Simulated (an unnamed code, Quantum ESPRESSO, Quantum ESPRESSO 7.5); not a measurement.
# Ir(100), 7 layers: vacuum level and surface dipole

How much energy does it take to lift an electron out of Ir(100), 7 layers, and how far do the settings matter?

Method: plane-wave DFT, PBE, GBRV ultrasoft pseudopotentials (geometry and cross-check by the unnamed code with PAW datasets; geometry under PBE), in Quantum ESPRESSO 7.5.

Experimental background.

“Anisotropic work function of elemental crystals” (2019, arxiv:1902.07811) quotes from earlier work for Ir (clean (100) face, which reconstructs): work function (clean (100) face, which reconstructs) 5.96 eV.

Most raw output is cut from this account.

### Step 1. Set-up

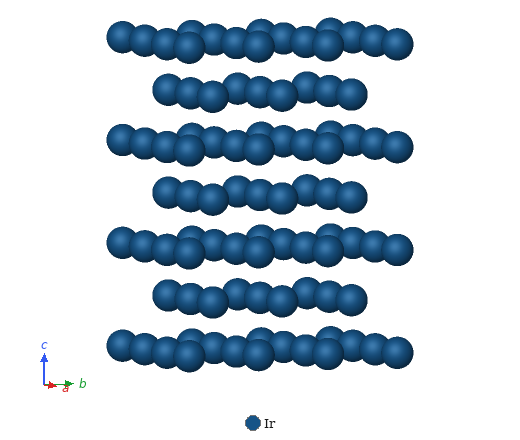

Start, viewed from the side, with the c axis up; iridium blue. 3×3×1 cells are drawn. Some periodic images of atoms are drawn too.

The cell holds 7 atoms: 7 Ir. Its edges and angles: a = 2.715 Å, b = 2.715 Å, c = 27.520 Å, α = 90.0°, β = 90.0°, γ = 90.0°. It derives from Ir. Vacuum lies along c.

Structure file:

```cif
data_structure
_symmetry_space_group_name_H-M 'P 1'
_symmetry_Int_Tables_number 1
_cell_length_a 2.7153
_cell_length_b 2.7153
_cell_length_c 27.5200
_cell_angle_alpha 90.000
_cell_angle_beta 90.000
_cell_angle_gamma 90.000
_cell_volume 202.90
loop_
_atom_site_label
_atom_site_type_symbol
_atom_site_fract_x
_atom_site_fract_y
_atom_site_fract_z
_atom_site_occupancy
Ir1 Ir 0.00000 0.00000 0.29070 1
Ir2 Ir 0.50000 0.50000 0.36047 1
Ir3 Ir 0.00000 0.00000 0.43023 1
Ir4 Ir 0.50000 0.50000 0.50000 1
Ir5 Ir 0.00000 0.00000 0.56977 1
Ir6 Ir 0.50000 0.50000 0.63953 1
Ir7 Ir 0.00000 0.00000 0.70930 1
```

### Step 2. Geometry from the unnamed code

The geometry comes first, from a plane-wave PAW code, so that the later runs on this slab share one structure.

Input file input.yaml:

```yaml
crystal:
  lattice:
    - [2.7152900398, 0.0, 0.0]
    - [0.0, 2.7152900398, 0.0]
    - [0.0, 0.0, 27.52]
  atoms:
    - { symbol: Ir, position: [0.0, 0.0, 0.2906976744] }
    - { symbol: Ir, position: [0.5, 0.5, 0.3604651163] }
    - { symbol: Ir, position: [0.0, 0.0, 0.4302325581] }
    - { symbol: Ir, position: [0.5, 0.5, 0.5] }
    - { symbol: Ir, position: [0.0, 0.0, 0.5697674419] }
    - { symbol: Ir, position: [0.5, 0.5, 0.6395348837] }
    - { symbol: Ir, position: [0.0, 0.0, 0.7093023256] }
kpoints:
  mp_grid: { grid: [10, 10, 1] }
hamiltonian:
  xc: pbe
scf:
  occupations: { method: fermi_dirac, width: 0.1 }
  convergence: { dr2_threshold: 1.0e-08 }
efield:
  axis: 3
  dipole_correction: true
  ramp_position: 0.97
  ramp_width: 0.04
relax:
  f_tol: 0.01
  constraints: [{ sites: [2, 3, 4] }]
output:
  write_potential: true
  write_density: true
  volumetric_format: npy
```

The run is started by

```
$ dft run input.yaml --threads 4 --pin off --max-ram 8192MiB --backend cpu --events-out ev --progress --plain --runs-dir out
```

It took 54 s on 4 threads of Arm Neoverse N1, shared host; peak memory 0.7 GiB; 3.5 min of CPU time.

Step by step:

| step | energy less that of the first step (eV) | largest force component (eV/Å) |
| --- | --- | --- |
| 1 | 0.0000 | 0.9273 |
| 2 | -0.0121 | 0.8315 |
| 3 | -0.0560 | 0.0384 |
| 4 | -0.0561 | 0.0051 |

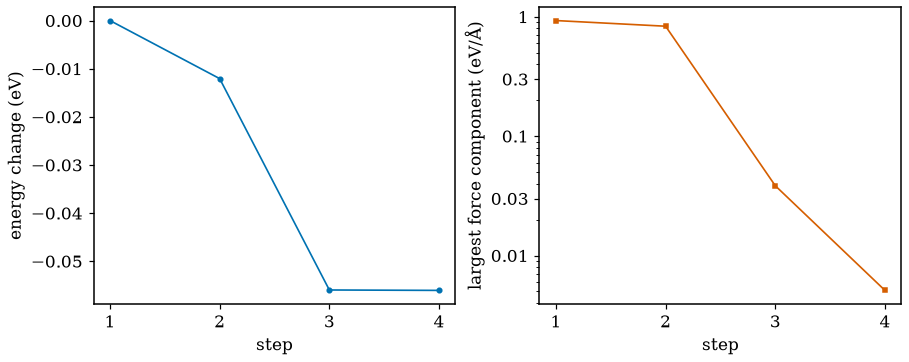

Energy and largest force along the relaxation.

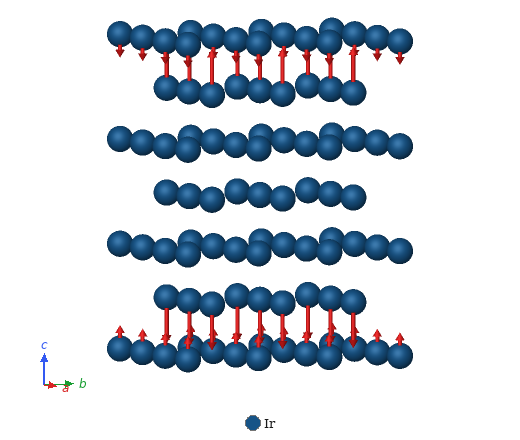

Displacements in the relaxation, exaggerated; the longest in the cell stands for 0.05 Å. 3×3×1 cells are drawn. Some periodic images of atoms are drawn too.

The atoms that moved most (Å):

```
atom     dx     dy      dz  length
 Ir6  0.000  0.000   0.049   0.049
 Ir2  0.000  0.000  -0.049   0.049
 Ir1  0.000  0.000   0.018   0.018
 Ir7  0.000  0.000  -0.018   0.018
```

The relaxation lowers the energy by 8 meV an atom. Held were the atoms numbered 3, 4 and 5; the forces quoted are those on the free ones.

This step gave:

| Quantity | Value |
| --- | --- |
| free energy | -83544.6306 eV |
| energy at zero smearing | -83544.5072 eV |
| smearing term TS | 0.2469 eV |
| Fermi energy | 9.713 eV |
| symmetry operations | 8 |
| work function of the upper face | 5.584 eV |
| work function of the lower face | 5.584 eV |
| dipole along the normal | -9.34e-7 e·Å |

### Step 3. Self-consistent run

One self-consistent run gives the Fermi level and the density from which pp.x builds the potential.

Level of this step: plane-wave DFT, PBE, GBRV ultrasoft pseudopotentials (Quantum ESPRESSO 7.5).

Input file scf.in:

```
&control
  prefix = 'scf'
  outdir = './out'
  pseudo_dir = './pseudo'
  calculation = 'scf'
  tprnfor = .true.
/
&system
  ibrav = 0
  nat = 7
  ntyp = 1
  ecutwfc = 40
  ecutrho = 200
  occupations = 'smearing'
  smearing = 'mv'
  degauss = 0.02
/
&electrons
  conv_thr = 1e-07
  mixing_beta = 0.4
  electron_maxstep = 120
  mixing_mode = 'local-TF'
/
ATOMIC_SPECIES
  Ir  192.2170  ir_pbe_v1.2.uspp.F.UPF
CELL_PARAMETERS angstrom
  2.71529003980000 0.00000000000000 0.00000000000000
  0.00000000000000 2.71529003980000 0.00000000000000
  0.00000000000000 0.00000000000000 27.52000000000000
ATOMIC_POSITIONS crystal
  Ir  0.000000000000 0.000000000000 0.291339789773
  Ir  0.500000000000 0.500000000000 0.358702057317
  Ir  0.000000000000 0.000000000000 0.430232558100
  Ir  0.500000000000 0.500000000000 0.500000000000
  Ir  0.000000000000 0.000000000000 0.569767441900
  Ir  0.500000000000 0.500000000000 0.641297946423
  Ir  0.000000000000 0.000000000000 0.708660218422
K_POINTS automatic
  10 10 1 0 0 0
```

The run is started by

```
$ OMP_NUM_THREADS=1 mpirun -n 4 pw.x -nk 4 -in scf.in > scf.out
```

Read from the output:

- free energy: -17309.9950 eV
- Fermi energy: 9.268 eV

The run needed 15 iterations to bring the estimated error under 1e-07 Ry; the largest force on any atom, held or free, is 0.42 eV/Å.

### Step 4. Electrostatic potential

The vacuum level is read from the electrostatic potential (plot_num = 11), averaged over planes.

Input file pot.in:

```
&inputpp
  prefix = 'scf'
  outdir = './out'
  filplot = 'pot.dat'
  plot_num = 11
/
```

The run is started by

```
$ OMP_NUM_THREADS=1 mpirun -n 4 pp.x -in pot.in > pot.out
```

This step gave:

```
work function of the upper face                                       : 5.589 eV
slope of the potential above                                          : 2.22e-4 eV/Å
upper vacuum line continued to the top atoms, over the Fermi level    : 5.588 eV
work function of the lower face                                       : 5.589 eV
slope of the potential below                                          : -1.55e-4 eV/Å
lower vacuum line continued to the bottom atoms, over the Fermi level : 5.588 eV
```

The potential energy, planar mean oscillates, so the rows of the table below give means over windows of 1.95 Å about each position, cut where the curve ends. Its maxima inside the range that stand out by 2 % of the span (Å: eV): 8.9: -4.83, 10.9: -3.71, 12.8: -4.40, 14.7: -4.40, 16.6: -3.71, 18.6: -4.83. Its minima: 8.0: -22.5, 9.9: -23.0, 11.8: -23.0, 13.8: -23.1, 15.7: -23.0, 17.7: -23.0, 19.5: -22.5.

Electrostatic potential energy of an electron; zero at the Fermi level. The potential energy, planar mean by z; means over each step:

```
z (Å)  potential energy, planar mean (eV)
 0.97                                5.59
 2.92                                5.59
 4.87                                5.55
 6.82                               -1.22
 8.77                               -14.8
10.72                               -13.7
12.67                               -14.3
14.62                               -14.3
16.57                               -13.7
18.52                               -14.9
20.47                               -4.27
22.42                                5.52
24.38                                5.59
26.32                                5.59
```

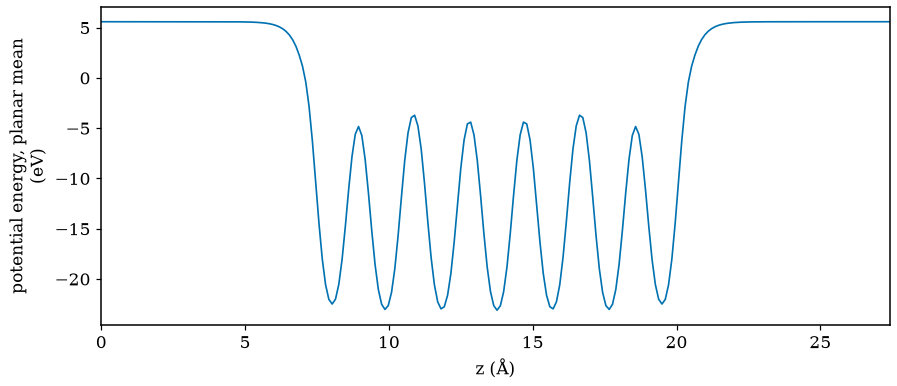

Potential energy, planar mean, plotted against z.

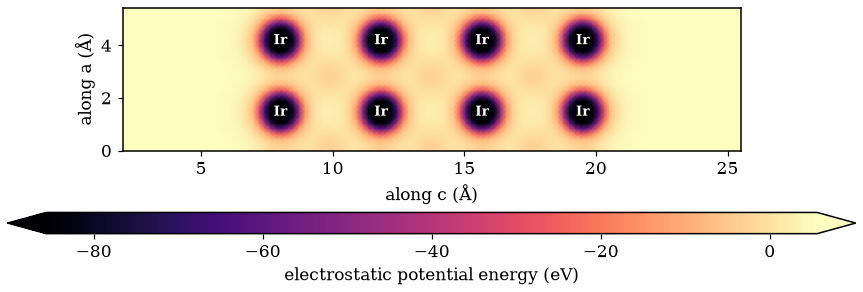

Electrostatic potential energy in the ca plane at fractional y = 0.000, with atoms of Ir within 0.2 Å of it. With pseudopotentials it is smooth inside the atoms' cores, unlike the true potential. The map starts off the cell's origin, so that atoms lie inside it. The far vacuum is left out of the map.

The vacuum is flat to 0.2 meV/Å, so its level is well defined. Inside the slab the curve depends on the local part of the pseudopotentials; only the vacuum level has a meaning of its own.

### Step 5. Planar and running averages

A running mean over one period damps the atomic wiggles and leaves the mean of this pseudopotential's potential.

Input file avg.in:

```
1
pot.dat
1.0
573
3
3.6282741593
```

The run is started by

```
$ OMP_NUM_THREADS=1 average.x < avg.in > avg.out
```

Numbers from this step:

* average.x's running mean inside the slab, on the run's own zero: -4.776 eV
* mean potential by an exact Fourier window inside the slab, on the run's own zero: -4.778 eV

The potential energy (planar mean) oscillates, so the rows of the table below give means over windows of 1.92 Å about each position, cut where the curve ends. Its maxima inside the range that stand out by 2 % of the span (Å: eV): 8.9: -4.83, 10.9: -3.75, 12.8: -4.32, 14.7: -4.32, 16.7: -3.64, 18.6: -4.83. Its minima: 8.1: -22.4, 9.9: -23.0, 11.9: -23.0, 13.8: -23.1, 15.7: -23.0, 17.6: -23.0, 19.5: -22.5.

Electrostatic potential energy of an electron; zero at the Fermi level; window 1.9200 Å. Table of potential energy by z; means over each step:

| z (Å) | planar mean (eV) | running mean (eV) |
| --- | --- | --- |
| 0.96 | 5.59 | 5.59 |
| 2.88 | 5.59 | 5.59 |
| 4.80 | 5.56 | 5.51 |
| 6.72 | 0.215 | -1.24 |
| 8.64 | -14.5 | -14.1 |
| 10.56 | -13.6 | -13.8 |
| 12.48 | -14.2 | -14.1 |
| 14.40 | -14.2 | -14.2 |
| 16.32 | -13.6 | -13.8 |
| 18.24 | -14.7 | -14.4 |
| 20.16 | -8.54 | -7.17 |
| 22.08 | 5.42 | 5.16 |
| 24.00 | 5.59 | 5.59 |
| 25.92 | 5.59 | 5.59 |

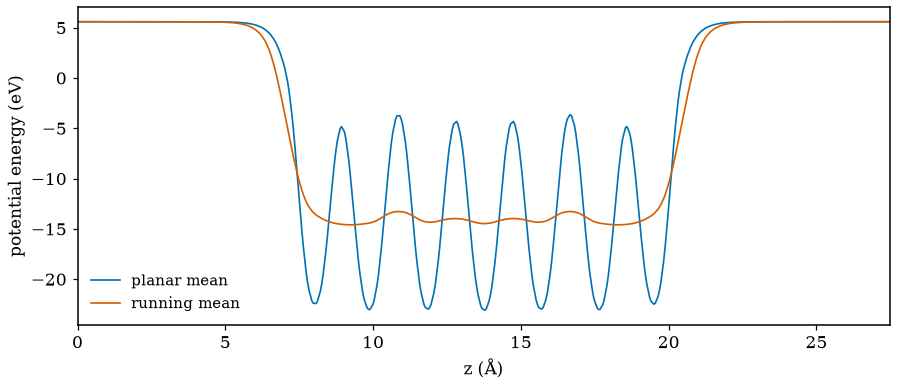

Potential energy, plotted against z.

Where the running mean is not flat inside, average.x's window, rounded to the grid, doesn't match the spacings there.

### Step 6. Density by pp.x

The density shows how far the electrons spill into the vacuum.

Input file rho.in:

```
&inputpp
  prefix = 'scf'
  outdir = './out'
  filplot = 'rho.dat'
  plot_num = 0
/
```

The run is started by

```
$ OMP_NUM_THREADS=1 mpirun -n 4 pp.x -in rho.in > rho.out
```

Read from the output:

```
electrons by integration : 105.0 e
```

The valence density, planar mean oscillates, so the rows of the table below give means over windows of 2.5 Å about each position, cut where the curve ends. Its maxima inside the range that stand out by 2 % of the span (Å: e/Å³): 7.8: 1.50, 8.3: 1.53, 9.6: 1.53, 10.1: 1.52, 11.6: 1.52, 12.0: 1.51, 13.5: 1.52, 14.0: 1.52, 15.5: 1.51, 15.9: 1.52, 17.4: 1.52, 17.9: 1.53, 19.3: 1.53, 19.7: 1.50. Its minima: 8.0: 1.35, 8.9: 0.550, 9.9: 1.37, 10.9: 0.467, 11.8: 1.37, 12.8: 0.500, 13.8: 1.37, 14.7: 0.500, 15.7: 1.37, 16.6: 0.467, 17.7: 1.37, 18.6: 0.550, 19.5: 1.35.

Mean over planes. Valence density, planar mean against z; means over each step:

```csv
z (Å),"valence density, planar mean (e/Å³)"
2.5,4.3e-6
5.0,0.00366
7.5,0.765
10.0,0.953
12.5,1.12
15.0,1.12
17.5,0.955
20.0,0.770
22.5,0.00386
25.0,4.5e-6
```

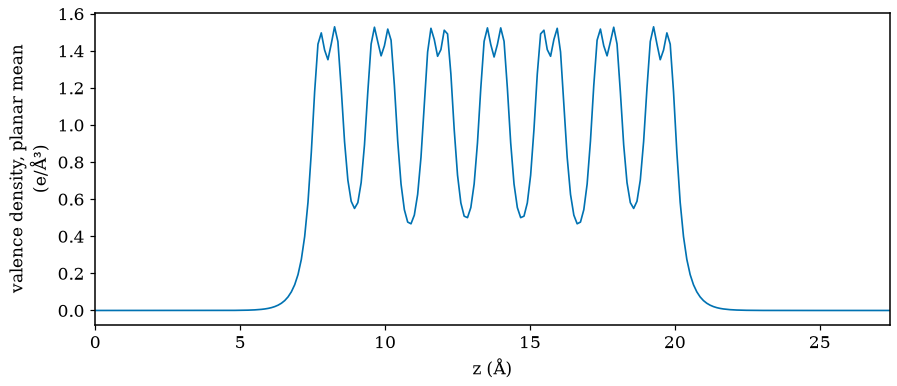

Valence density, planar mean, plotted against z.

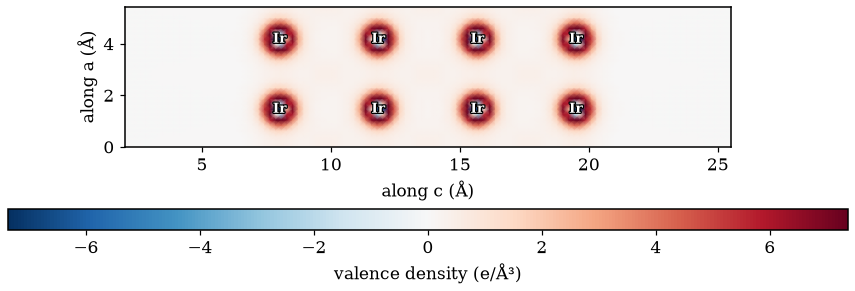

Valence density in the ca plane at fractional y = 0.000, with atoms of Ir within 0.2 Å of it. It is the smooth field of the valence electrons, not physical close to the nuclei. The map starts off the cell's origin, so that atoms lie inside it. The far vacuum is left out of the map.

The density integrates to 105.000 electrons, as the 105 of the input ask.

### Step 7. Projections on atomic orbitals

Projections on atomic orbitals tell which layers and orbitals hold the states near the zero of energy.

Input file pdos.in:

```
&projwfc
  prefix = 'scf'
  outdir = './out'
  filpdos = 'pdos'
  Emin = 1.268
  Emax = 13.268
  DeltaE = 0.1
  ngauss = 0
  degauss = 0.01
/
```

The run is started by

```
$ OMP_NUM_THREADS=1 mpirun -n 4 projwfc.x -in pdos.in > pdos.out
```

This step gave:

* spilling of the projection: 9.00e-4

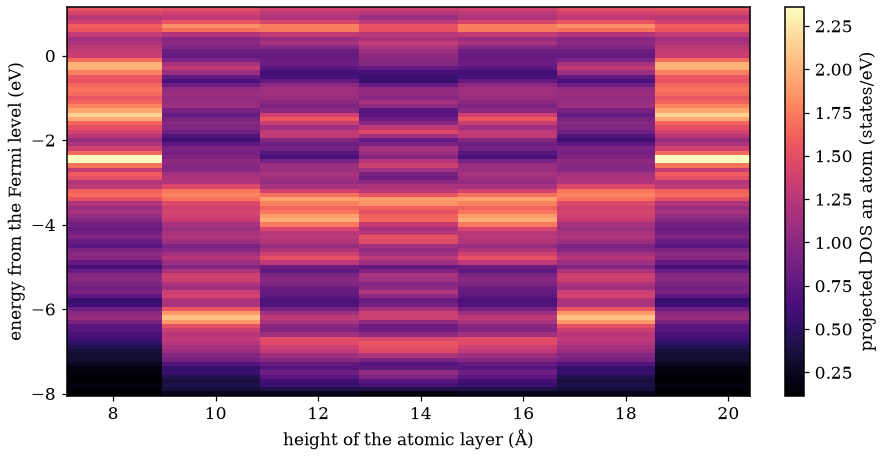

Projected DOS an atom over height of the atomic layer and energy from the Fermi level. Columns are the atomic layers from the bottom up.

The atomic orbitals miss 0.1 % of the occupied states; for empty states the projections can miss much more.

### Step 8. SCF with pw.x: open boundaries by the effective screening medium

Open boundaries by another road: assume_isolated = 'esm' with bc1, the slab centred on z = 0.

Input file esm.in:

```
&control
  prefix = 'esm'
  outdir = './out'
  pseudo_dir = './pseudo'
  calculation = 'scf'
  tprnfor = .true.
/
&system
  ibrav = 0
  nat = 7
  ntyp = 1
  ecutwfc = 40
  ecutrho = 200
  occupations = 'smearing'
  smearing = 'mv'
  degauss = 0.02
  assume_isolated = 'esm'
  esm_bc = 'bc1'
/
&electrons
  conv_thr = 1e-07
  mixing_beta = 0.4
  electron_maxstep = 120
  mixing_mode = 'local-TF'
/
ATOMIC_SPECIES
  Ir  192.2170  ir_pbe_v1.2.uspp.F.UPF
CELL_PARAMETERS angstrom
  2.71529003980000 0.00000000000000 0.00000000000000
  0.00000000000000 2.71529003980000 0.00000000000000
  0.00000000000000 0.00000000000000 27.52000000000000
ATOMIC_POSITIONS crystal
  Ir  0.000000000000 0.000000000000 -0.208660214324
  Ir  0.500000000000 0.500000000000 -0.141297946781
  Ir  0.000000000000 0.000000000000 -0.069767445998
  Ir  0.500000000000 0.500000000000 -0.000000004098
  Ir  0.000000000000 0.000000000000 0.069767437802
  Ir  0.500000000000 0.500000000000 0.141297942325
  Ir  0.000000000000 0.000000000000 0.208660214324
K_POINTS automatic
  10 10 1 0 0 0
```

The run is started by

```
$ OMP_NUM_THREADS=1 mpirun -n 4 pw.x -nk 4 -in esm.in > esm.out
```

Numbers from this step:

```
Fermi energy                                                   : -5.588 eV
vacuum line at the lower end of the cell, over the Fermi level : 5.588 eV
vacuum line at the upper end of the cell, over the Fermi level : 5.589 eV
```

The potential energy, planar mean oscillates, so the rows of the table below give means over windows of 1.95 Å about each position, cut where the curve ends. Its maxima inside the range that stand out by 2 % of the span (Å: eV): -4.8: -4.83, -2.9: -3.71, -0.9: -4.40, 0.9: -4.40, 2.9: -3.71, 4.8: -4.83. Its minima: -5.7: -22.5, -3.9: -23.0, -1.9: -23.0, 0.0: -23.1, 1.9: -23.0, 3.9: -23.0, 5.7: -22.5.

Electrostatic potential energy of an electron; zero at the Fermi level. Table of potential energy, planar mean by z; means over each step:

```
 z (Å)  potential energy, planar mean (eV)
-12.79                                5.59
-10.84                                5.59
 -8.89                                5.55
 -6.94                               -1.23
 -4.99                               -14.8
 -3.04                               -13.7
 -1.09                               -14.3
  0.86                               -14.3
  2.81                               -13.7
  4.76                               -14.9
  6.71                               -4.28
  8.66                                5.52
 10.61                                5.59
 12.56                                5.59
```

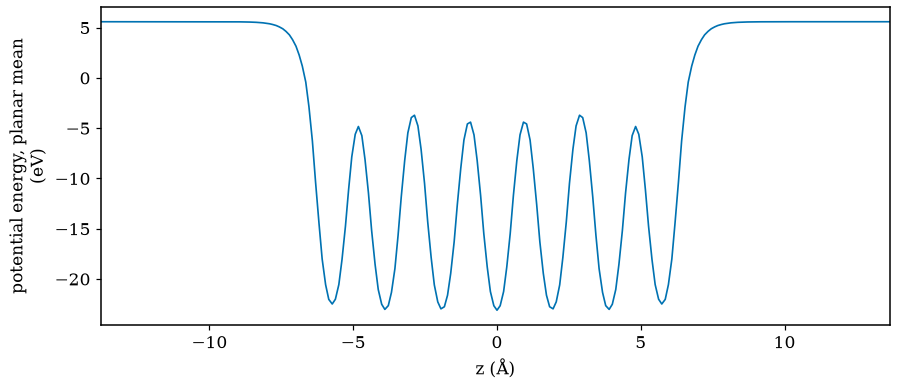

Potential energy, planar mean, plotted against z.

The vacuum levels are read from the outermost 0.7 Å of the cell on either side.

The run needed 21 iterations to bring the estimated error under 1e-07 Ry; the largest force on any atom, held or free, is 0.42 eV/Å.

The upper level is 5.589 eV against 5.589 eV from the periodic run.

### Step 9. Self-consistent run: revPBE, GBRV ultrasoft

Next, another level on the same atoms.

Level of this step: plane-wave DFT, revPBE, GBRV ultrasoft pseudopotentials made under PBE (Quantum ESPRESSO 7.5). input_dft overrides the functional of the files.

Input file gbrv-revpbe.in:

```
&control
  prefix = 'gbrv-revpbe'
  outdir = './out'
  pseudo_dir = './pseudo'
  calculation = 'scf'
  tprnfor = .true.
/
&system
  ibrav = 0
  nat = 7
  ntyp = 1
  ecutwfc = 40
  ecutrho = 200
  input_dft = 'revpbe'
  occupations = 'smearing'
  smearing = 'mv'
  degauss = 0.02
/
&electrons
  conv_thr = 1e-07
  mixing_beta = 0.4
  electron_maxstep = 120
  mixing_mode = 'local-TF'
/
ATOMIC_SPECIES
  Ir  192.2170  ir_pbe_v1.2.uspp.F.UPF
CELL_PARAMETERS angstrom
  2.71529003980000 0.00000000000000 0.00000000000000
  0.00000000000000 2.71529003980000 0.00000000000000
  0.00000000000000 0.00000000000000 27.52000000000000
ATOMIC_POSITIONS crystal
  Ir  0.000000000000 0.000000000000 0.291339789773
  Ir  0.500000000000 0.500000000000 0.358702057317
  Ir  0.000000000000 0.000000000000 0.430232558100
  Ir  0.500000000000 0.500000000000 0.500000000000
  Ir  0.000000000000 0.000000000000 0.569767441900
  Ir  0.500000000000 0.500000000000 0.641297946423
  Ir  0.000000000000 0.000000000000 0.708660218422
K_POINTS automatic
  10 10 1 0 0 0
```

The run is started by

```
$ OMP_NUM_THREADS=1 mpirun -n 4 pw.x -nk 4 -in gbrv-revpbe.in > gbrv-revpbe.out
```

Numbers from this step:

* free energy: -17313.4257 eV
* Fermi energy: 9.361 eV

### Step 10. Potential by pp.x

Input file gbrv-revpbe.pot.in:

```
&inputpp
  prefix = 'gbrv-revpbe'
  outdir = './out'
  filplot = 'gbrv-revpbe.pot.dat'
  plot_num = 11
/
```

The run is started by

```
$ OMP_NUM_THREADS=1 mpirun -n 4 pp.x -in gbrv-revpbe.pot.in > gbrv-revpbe.pot.out
```

Numbers from this step:

```
work function of the upper face                                       : 5.451 eV
slope of the potential above                                          : 2.42e-4 eV/Å
upper vacuum line continued to the top atoms, over the Fermi level    : 5.450 eV
work function of the lower face                                       : 5.451 eV
slope of the potential below                                          : -1.70e-4 eV/Å
lower vacuum line continued to the bottom atoms, over the Fermi level : 5.450 eV
```

The upper face goes from 5.589 eV (PBE, GBRV) to 5.451 eV, a change of -0.138 eV.

### Step 11. Self-consistent run: PW91, GBRV ultrasoft

Level of this step: plane-wave DFT, PW91, GBRV ultrasoft pseudopotentials made under PBE (Quantum ESPRESSO 7.5). input_dft overrides the functional of the files.

gbrv-pw91.in, as its differences from the input of step 9:

```diff
@@ -1,3 +1,3 @@
 &control
-  prefix = 'gbrv-revpbe'
+  prefix = 'gbrv-pw91'
   outdir = './out'
@@ -13,3 +13,3 @@
   ecutrho = 200
-  input_dft = 'revpbe'
+  input_dft = 'pw91'
   occupations = 'smearing'
```

The run is started by

```
$ OMP_NUM_THREADS=1 mpirun -n 4 pw.x -nk 4 -in gbrv-pw91.in > gbrv-pw91.out
```

Read from the output:

- free energy: -17328.9328 eV
- Fermi energy: 9.223 eV

(Continued in part 2 of 2.)

[Logs are printed without paths, hosts, clocks, repeated set-up lines and the standing remarks that a program may print on its own settings, such as how far it seeks lower states.]

[Hosts, paths, dates, database ids (printed as entryN), source tags and the programs' standing remarks are cut or masked in the printed files.]

[Maps of the electrostatic potential energy from the unnamed code leave out the sawtooth potential of an applied field or a dipole correction, so their vacuum need not be flat; planar profiles and work functions include it.]
